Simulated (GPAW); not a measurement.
**How little is enough? Convergence of the optics of TlBr**

Aim: the cheapest settings that give the static response of TlBr within 1 % of the best run.

Main program and level: GPAW 26.7.0; DFT, PBE, plane-wave PAW (GPAW data sets), scalar-relativistic, RPA, optical limit.

### 1. The starting structure

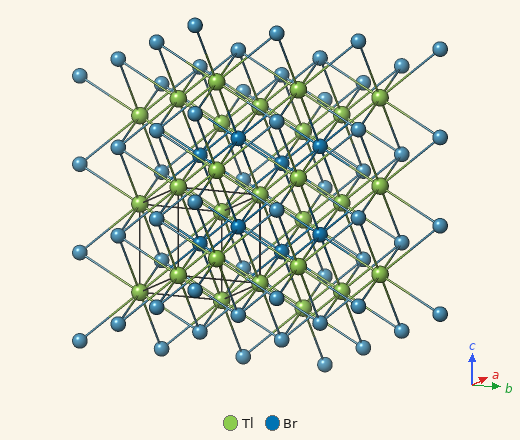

The starting structure, seen from a free direction (thallium green, bromine blue). 2×2×2 cells are drawn. Some periodic images of atoms are drawn too.

### 2. Ground state

First the ground state: is it a metal or has it a gap?

Input file gs.py:

```python
from ase import Atoms
from ase.dft.bandgap import bandgap
from gpaw import GPAW, PW, FermiDirac

atoms = Atoms(['Tl', 'Br'],
              cell=[[3.980000000000, 0.000000000000, 0.000000000000],
                    [0.000000000000, 3.980000000000, 0.000000000000],
                    [0.000000000000, 0.000000000000, 3.980000000000]],
              scaled_positions=[[0.000000000000, 0.000000000000, 0.000000000000],
                                [0.500000000000, 0.500000000000, 0.500000000000]],
              pbc=[True, True, True])
atoms.calc = GPAW(mode=PW(500), xc='PBE', kpts={'size': (6, 6, 6), 'gamma': True},
                  occupations=FermiDirac(0.05), maxiter=150, txt='gs.txt')
print('energy (eV)', atoms.get_potential_energy())
print('Fermi level (eV)', atoms.calc.get_fermi_level())
print('valence electrons', atoms.calc.get_number_of_electrons())
print('gap (eV)', bandgap(atoms.calc, output=None)[0])
print('direct gap (eV)', bandgap(atoms.calc, direct=True, output=None)[0])
atoms.calc.write('gs.gpw')
```

Run with:

```bash
$ OMP_NUM_THREADS=1 python gs.py
```

Numbers of over 12 decimals in the logs are rounded to 6 here.

The program printed:

```text
__  _  _
 | _ |_)|_||  |
 |__||  | ||/\| - 26.7.0

Versions:
  Python: 3.12.14
  ASE:    3.29.0
  Numpy:  2.5.5
  Scipy:  1.18.1
  Libxc:  7.0.0

Input parameters:
  mode=PW(ecut=500.0),
  kpts=MonkhorstPack(size=(6, 6, 6), gamma=True),
  maxiter=150,
  occupations=Occupations(name='fermi-dirac', width=0.05, fixmagmom=False),
  xc=XC(name='PBE')

Diagonalizing LCAO Hamiltonian
Converting LCAO to pw mode
   .---------.
[...]
|          2 |        -6.949 |     2.000 |
|          3 |        -6.776 |     2.000 |
[...]
|         11 |        10.333 |     0.000 |
|         12 |        10.333 |     0.000 |

Gap: 1.810 eV
Transition (v -> c):
  (s=0, k=10, n=9, [0.50, 0.00, 0.00]) -> (s=0, k=10, n=10, [0.50, 0.00, 0.00])
No difference between direct/indirect transitions

--- standard output ---
energy (eV) -5.754212
Fermi level (eV) 4.070958
valence electrons 20.0
gap (eV) 1.809987
direct gap (eV) 1.809987
[key lines of the parts left out:]
Converged in 8 steps
Free energy:      -5.754212
dipole moment: (-16.491846, -16.491846, -16.491846)  # |e|*Ang
```

Elapsed: 8 s, on 1 thread of Arm Neoverse V1, shared host; peak memory 0.14 GiB.

There is a gap, 1.81 eV on this mesh (points off the mesh can give less), so no carriers' term is needed.

### 3. Bands for the response

The response needs many more empty bands than the density does.

Input file nscf.py:

```python
from ase.dft.bandgap import bandgap
from gpaw import GPAW, FermiDirac

calc = GPAW('gs.gpw').fixed_density(kpts={'size': (9, 9, 9), 'gamma': True}, nbands=66, convergence={'bands': 60},
                                    occupations=FermiDirac(0.001), txt='nscf.txt')
print('gap (eV)', bandgap(calc, output=None)[0])
print('direct gap (eV)', bandgap(calc, direct=True, output=None)[0])
print('top band over the Fermi level (eV)', min(calc.get_eigenvalues(kpt=k)[59] for k in range(len(calc.get_ibz_k_points()))) - calc.get_fermi_level())
calc.write('full.gpw', mode='all')
```

Run with:

```bash
$ OMP_NUM_THREADS=1 python nscf.py
```

The program printed:

```text
Diagonalizing LCAO Hamiltonian
Converting LCAO to pw mode
convergence criteria:
- Maximum integral of absolute [eigenst]ate change: 4e-08 eV^2 / valence electron
maximum number of iterations: 150

SCF iterations
|iter     |      energy | eigst |  dens |
|iter:   1||             | +3.94 |       |
|iter:   2||             | +2.71 |       |
|iter:   3||             | +1.54 |       |
[...]
|iter:  15||             | -6.92 |       |
|iter:  16||             | -7.26 |       |
|iter:  17||             | -7.52c|       |
SCF steps: 17
  __  _  _
 | _ |_)|_||  |
 |__||  | ||/\| - 26.7.0

Versions:
  Python: 3.12.14
  ASE:    3.29.0
  Numpy:  2.5.5
  Scipy:  1.18.1
  Libxc:  7.0.0

Input parameters:
  mode=PW(ecut=500.0),
  convergence={'bands': 60},
  gpts=array([21, 21, 21]),
  kpts=MonkhorstPack(size=(9, 9, 9), gamma=True),
  maxiter=150,
  nbands=66,
  occupations=Occupations(name='fermi-dirac', width=0.001, fixmagmom=False),
  parallel={},
  xc=XC(name='PBE')

--- standard output ---
gap (eV) 2.091074
direct gap (eV) 2.091074
top band over the Fermi level (eV) 43.343324
```

It took 1.8 min on 1 thread; peak memory 0.21 GiB.

### 4. Dielectric function, RPA

Transitions between filled and empty bands, summed over the zone, give the optical response, so mesh, band count and broadening shape it.

The induced potential is part of this response.

Input file df.py:

```python
from gpaw.response.df import DielectricFunction

df = DielectricFunction('full.gpw', frequencies={'type': 'nonlinear', 'domega0': 0.03, 'omega2': 8},
                        ecut=60,
                        eta=0.15,
                        nbands=60,
                        txt='df.txt')
for direction in ['x']:
    df.get_dielectric_function(xc='RPA', direction=direction, filename=f'df_{direction}.csv')
```

Run with:

```bash
$ OMP_NUM_THREADS=1 python df.py
```

The program printed:

```text
Using integrator: PointIntegrator
NonLinearFrequencyDescriptor(from 0.000 to 62.066 eV, 492 points)
Nonperiodic BCs:  [False False False]
Using integrator: PointIntegrator
NonLinearFrequencyDescriptor(from 0.000 to 62.066 eV, 492 points)
Nonperiodic BCs:  [False False False]

Calculating chi0 body with:
    Ground state adapter containing:
    Number of spins: 1
    Number of kpoints: 729
    Number of irreducible kpoints: 35
    Number of completely occupied states: 10
    Number of partially occupied states: 10

    Linear response parametrization:
    q_c: [0.0, 0.0, 0.0]
[...]
Calculating chi0 optical extensions with:
    Ground state adapter containing:
    Number of spins: 1
    Number of kpoints: 729
    Number of irreducible kpoints: 35
    Number of completely occupied states: 10
    Number of partially occupied states: 10

    Linear response parametrization:
    Number of frequency points: 492
    Planewave cutoff: 60.0
    Number of bands: 60
    Number of planewaves: 81
    Broadening (eta): 0.15
Integrating chi0 head and wings.

Symmetries of q_c:
    Direct symmetries (Uq -> q): 48
    Indirect symmetries (TUq -> q): 0
In total 48 allowed symmetries.

35 groups of equivalent kpoints. 95.198903% reduction.

Integral kind: spectral function wings
```

It took 13 s on 1 thread; peak memory 0.37 GiB.

Values under the direct gap are tails of Lorentzian lines. Table of Im ε, E ∥ x by photon energy; read off at these points:

```csv
photon energy (eV),"Im ε, E ∥ x"
0.0,0
1.0,0.0798
2.0,0.618
3.0,2.45
4.0,6.44
4.8,10.8
5.0,9.76
6.0,4.62
7.0,3.33
8.0,1.27
9.0,1.88
9.5,2.27
10.0,2.06
11.0,1.21
12.0,0.938
13.0,0.931
14.0,1.21
```

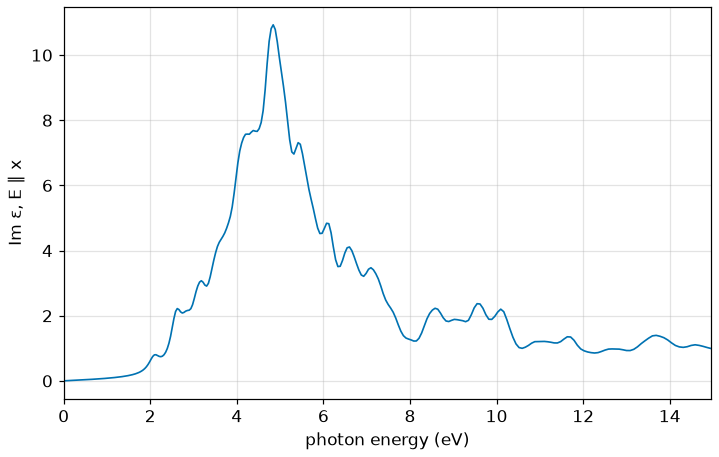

Im ε, E ∥ x against photon energy.

The Im ε, E ∥ x has its highest peak at 4.84 eV. 

### 5. K-mesh of the sum at mesh points

A plain sum over mesh points converges slowly, because sharp features of the joint density of states are sampled at few places.

Changes to df.py since step 4:

```diff
@@ -5,3 +5,3 @@
                         eta=0.15,
-                        nbands=60,
+                        nbands=42,
                         txt='df.txt')
```

Each run of this series follows a band step on its own mesh, and only the first axis is run.

```csv
k-mesh of the sum at mesh points,"electronic dielectric constant ε∞, mean over x, y and z (by symmetry where fewer were run)",against the last (%),curve against the last (%),time,memory (GiB)
4×4×4,6.629,+17.88,33.3,26 s,0.35
5×5×5,5.517,-1.89,21.8,26 s,0.35
6×6×6,5.77,+2.61,17.0,47 s,0.36
9×9×9,5.623,+0.00,0.0,2 min,0.37
```

The curve's departure is the area between Im ε of a run and of the last, over the area under the last, as far as both reach. Times are for 1 thread of Arm Neoverse V1, shared host, the bands' step included.

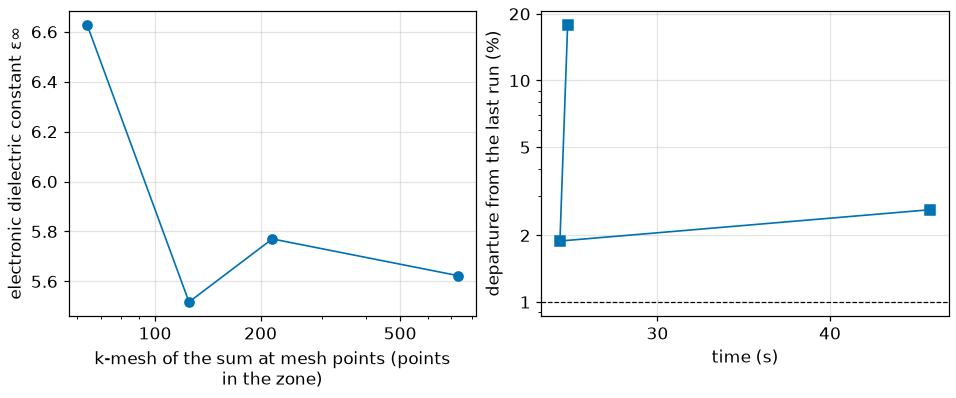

The result against the k-mesh of the sum at mesh points, and its departure from the last run against time; the dashed line marks 1 %.

The Im ε has structure finer than the step of the table below, so its rows give means over 1 eV, whole bins alone (the curve runs from 0 to 15.0 eV). Peaks (eV: height): 4×4×4 1.8: 5.26, 2.7: 6.26, 4.0: 11.6, 4.9: 14.3, 7.5: 4.30, 8.5: 3.13; 6×6×6 3.5: 7.11, 4.1: 8.09, 5.1: 11.3, 6.7: 4.91; 9×9×9 4.8: 10.9.

The runs together. The Im ε by photon energy; means over each step:

```csv
photon energy (eV),4×4×4,6×6×6,9×9×9
1,0.332,0.145,0.0857
2,2.63,0.929,0.594
3,2.60,2.53,2.59
4,6.74,6.23,6.13
5,9.39,8.65,8.73
6,3.92,4.69,4.81
7,3.37,3.40,3.35
8,2.13,1.69,1.63
9,2.02,2.08,1.96
10,1.37,1.72,1.92
11,1.23,1.26,1.15
12,1.45,1.01,1.04
13,0.947,1.09,1.02
14,1.09,1.14,1.21
```

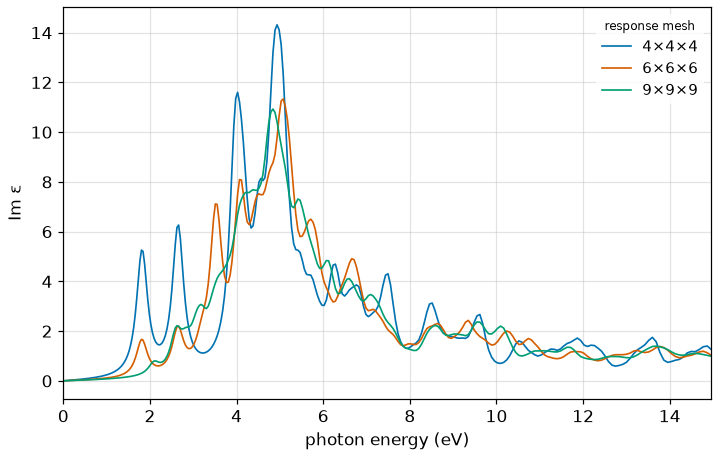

Im ε, plotted against photon energy.

The last two runs still differ by 2.6 %, so the k-mesh of the sum at mesh points isn't converged to 1 % within this series. The curve still moves by 17 % between the last two runs.

### 6. Number of bands

Each empty band adds transitions at higher energy and a little to the static response.

Changes to df.py since step 5:

```diff
@@ -5,3 +5,3 @@
                         eta=0.15,
-                        nbands=42,
+                        nbands=14,
                         txt='df.txt')
```

The other runs of the series differ from it in this setting alone.

```csv
number of bands,"electronic dielectric constant ε∞, mean over x, y and z (by symmetry where fewer were run)",against the last (%),time,memory (GiB)
14 bands,5.466,-2.80,1.9 min,0.33
18 bands,5.561,-1.11,1.9 min,0.34
25 bands,5.594,-0.52,1.9 min,0.34
40 bands,5.613,-0.18,1.9 min,0.36
60 bands,5.623,+0.00,2 min,0.37
```

Times are for 1 thread of Arm Neoverse V1, shared host, the bands' step included.

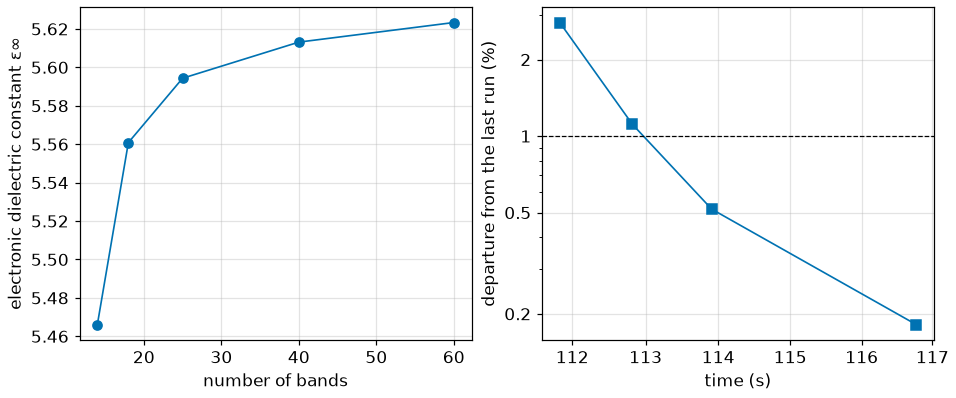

The result against the number of bands, and its departure from the last run against time; the dashed line marks 1 %.

The runs together. Table of Im ε by photon energy; read off at these points:

```csv
photon energy (eV),14 bands,25 bands,60 bands
0.00,0,0,0
0.25,0.0168,0.0167,0.0169
0.50,0.0347,0.0345,0.0348
0.75,0.0549,0.0547,0.0551
1.00,0.0794,0.0793,0.0798
1.25,0.112,0.112,0.113
1.50,0.162,0.162,0.163
1.75,0.262,0.263,0.265
2.00,0.605,0.613,0.618
2.25,0.732,0.740,0.745
2.50,1.54,1.56,1.58
2.75,2.07,2.08,2.09
3.00,2.42,2.43,2.45
3.25,2.95,2.95,2.96
3.50,3.84,3.85,3.88
3.75,4.60,4.60,4.64
4.00,6.36,6.38,6.44
4.25,7.49,7.52,7.57
```

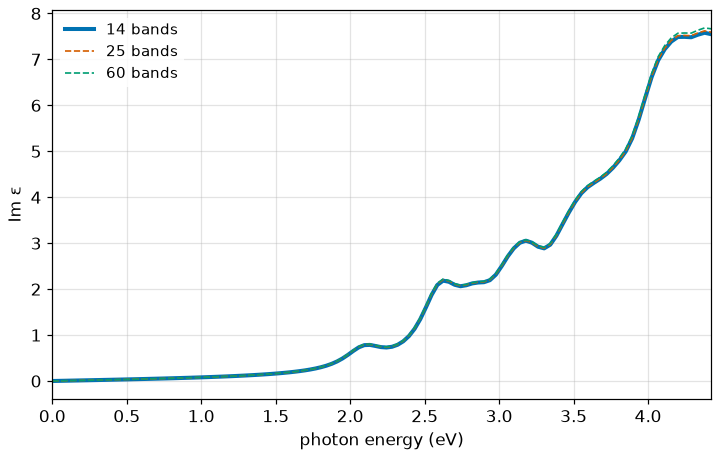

Im ε against photon energy.

From 25 bands on, the result stays within 1 % of the last run, at 95 % of its time.

### 7. Local-field cutoff

This series holds local fields. The dielectric matrix grows with this cutoff, and its cost grows faster.

Input file df.py:

```python
from gpaw.response.df import DielectricFunction

df = DielectricFunction('full.gpw', frequencies={'type': 'nonlinear', 'domega0': 0.03, 'omega2': 8},
                        ecut=10,
                        eta=0.15,
                        nbands=60,
                        txt='df.txt')
for direction in ['x']:
    df.get_dielectric_function(xc='RPA', direction=direction, filename=f'df_{direction}.csv')
```

The other runs of the series differ from it in this setting alone.

```csv
local-field cutoff,"electronic dielectric constant ε∞, mean over x, y and z (by symmetry where fewer were run)",against the last (%),main peak (eV),curve against the last (%),time,memory (GiB)
10 eV,6.498,+15.89,4.80,22.5,2 min,0.23
20 eV,5.714,+1.90,4.82,5.0,2 min,0.23
40 eV,5.665,+1.04,4.83,2.3,2 min,0.25
60 eV,5.623,+0.29,4.84,0.7,2 min,0.37
100 eV,5.611,+0.07,4.84,0.3,2.1 min,0.71
150 eV,5.607,+0.00,4.84,0.0,2.3 min,1.6
```

Times are for 1 thread of Arm Neoverse V1, shared host, the bands' step included.

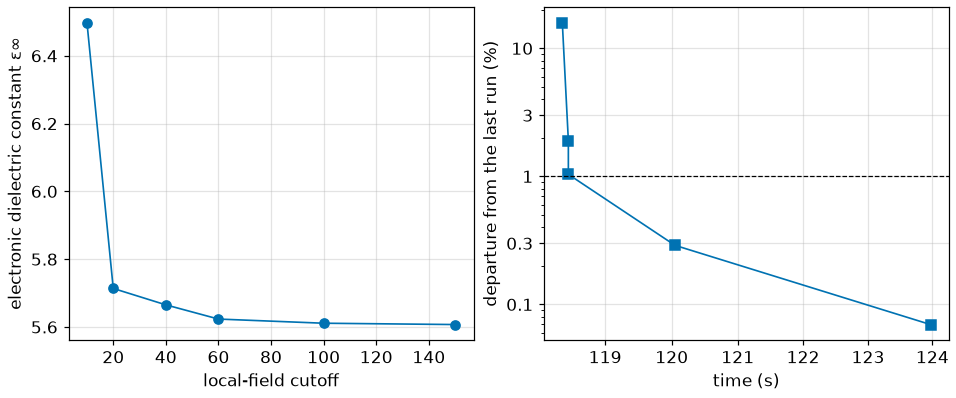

The result against the local-field cutoff, and its departure from the last run against time; the dashed line marks 1 %.

The runs together. Im ε against photon energy; read off at these points:

```csv
photon energy (eV),10 eV,60 eV,150 eV
0.0,0,0,0
1.0,0.0939,0.0798,0.0794
2.0,0.705,0.618,0.614
3.0,2.81,2.45,2.43
4.0,7.89,6.44,6.39
4.8,13.4,10.8,10.8
5.0,11.5,9.76,9.76
6.0,5.64,4.62,4.62
7.0,3.95,3.33,3.33
8.0,1.84,1.27,1.27
8.5,3.42,2.15,2.14
9.0,2.66,1.88,1.86
10.0,2.49,2.06,2.06
11.0,1.58,1.21,1.22
12.0,0.964,0.938,0.936
13.0,1.28,0.931,0.893
14.0,1.30,1.21,1.17
```

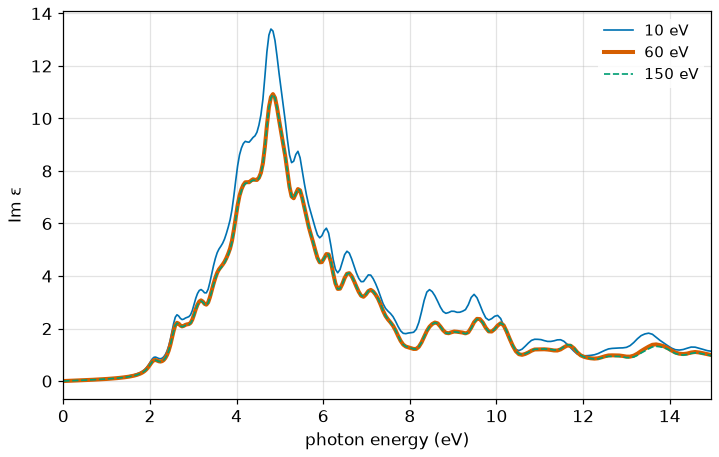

Im ε against photon energy.

From 60 eV on, the result stays within 1 % of the last run, at 88 % of its time. The whole curve is within 5 % from 20 eV on.

### 8. What came out

```
k-mesh of the sum at mesh points : not converged (5.623, 2 min)
number of bands                  : 25 bands (5.594, 1.9 min)
local-field cutoff               : 60 eV (5.623, 2 min)
```

**Reading.** Settings that hold the static response within 1 %: local-field cutoff: 60 eV; number of bands: 25 bands. Not converged here: k-mesh of the sum at mesh points. The static response is most sensitive to the k-mesh of the sum at mesh points, where the cheapest run is off by 17.9 %. For the whole curve within 5 %: local-field cutoff: 20 eV. Converging each setting alone doesn't prove that they hold together. Convergence concerns the numerics only. Excitons and phonon-assisted transitions are missing; PBE gaps are as a rule too small, which pulls the onset down and ε∞ up, while the missing spin-orbit coupling works the other way with such heavy atoms. Spin-orbit coupling is left out although heavy atoms are present. The sum runs over mesh points, so small or evenly spaced maxima can still be ripples of the mesh.

[Machine, clock and banner lines and Python warnings are left out of the logs.]

[Logs are printed without paths, hosts, clocks, repeated set-up lines and the standing remarks that a program may print on its own settings, such as how far it seeks lower states.]

[Hosts, paths, dates, database ids (printed as entryN), source tags and the programs' standing remarks are cut or masked in the printed files.]
